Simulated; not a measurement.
# SiC: electron bands under strain

Moissanite 3C (SiC) in the cubic space group F4̄3m, a = 4.358 Å. Calculated with the LDA functional (a plane-wave cutoff of 420 eV and 8 × 8 × 8 k-points). Changes of the cell edges count from the unstrained cell. Each panel has its zero at its own valence-band top.

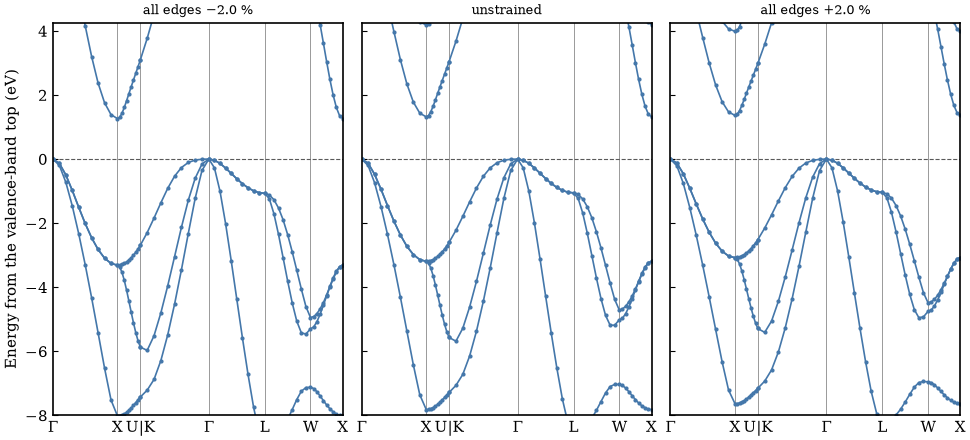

```
            cell  gap on the path (eV)  smallest vertical gap (eV)  valence top  conduction bottom
all edges −2.0 %                  1.26                        4.57            Γ                  X
      unstrained                  1.32                        4.51            Γ                  X
all edges +2.0 %                  1.36                        4.44            Γ                  X
```

The gap on this path is largest at all edges +2.0 %, 1.36 eV, and smallest at all edges −2.0 %, 1.26 eV. LDA as a rule gives too small a gap, so the measured one is probably larger.

What the underlying runs cost (SCF and bands, LDA, SiC, 2 atoms, k-mesh 8×8×8, cutoff 420 eV): 3 runs, 0.75 to 0.81 s each, on 14 threads of Arm Neoverse V2, shared host.
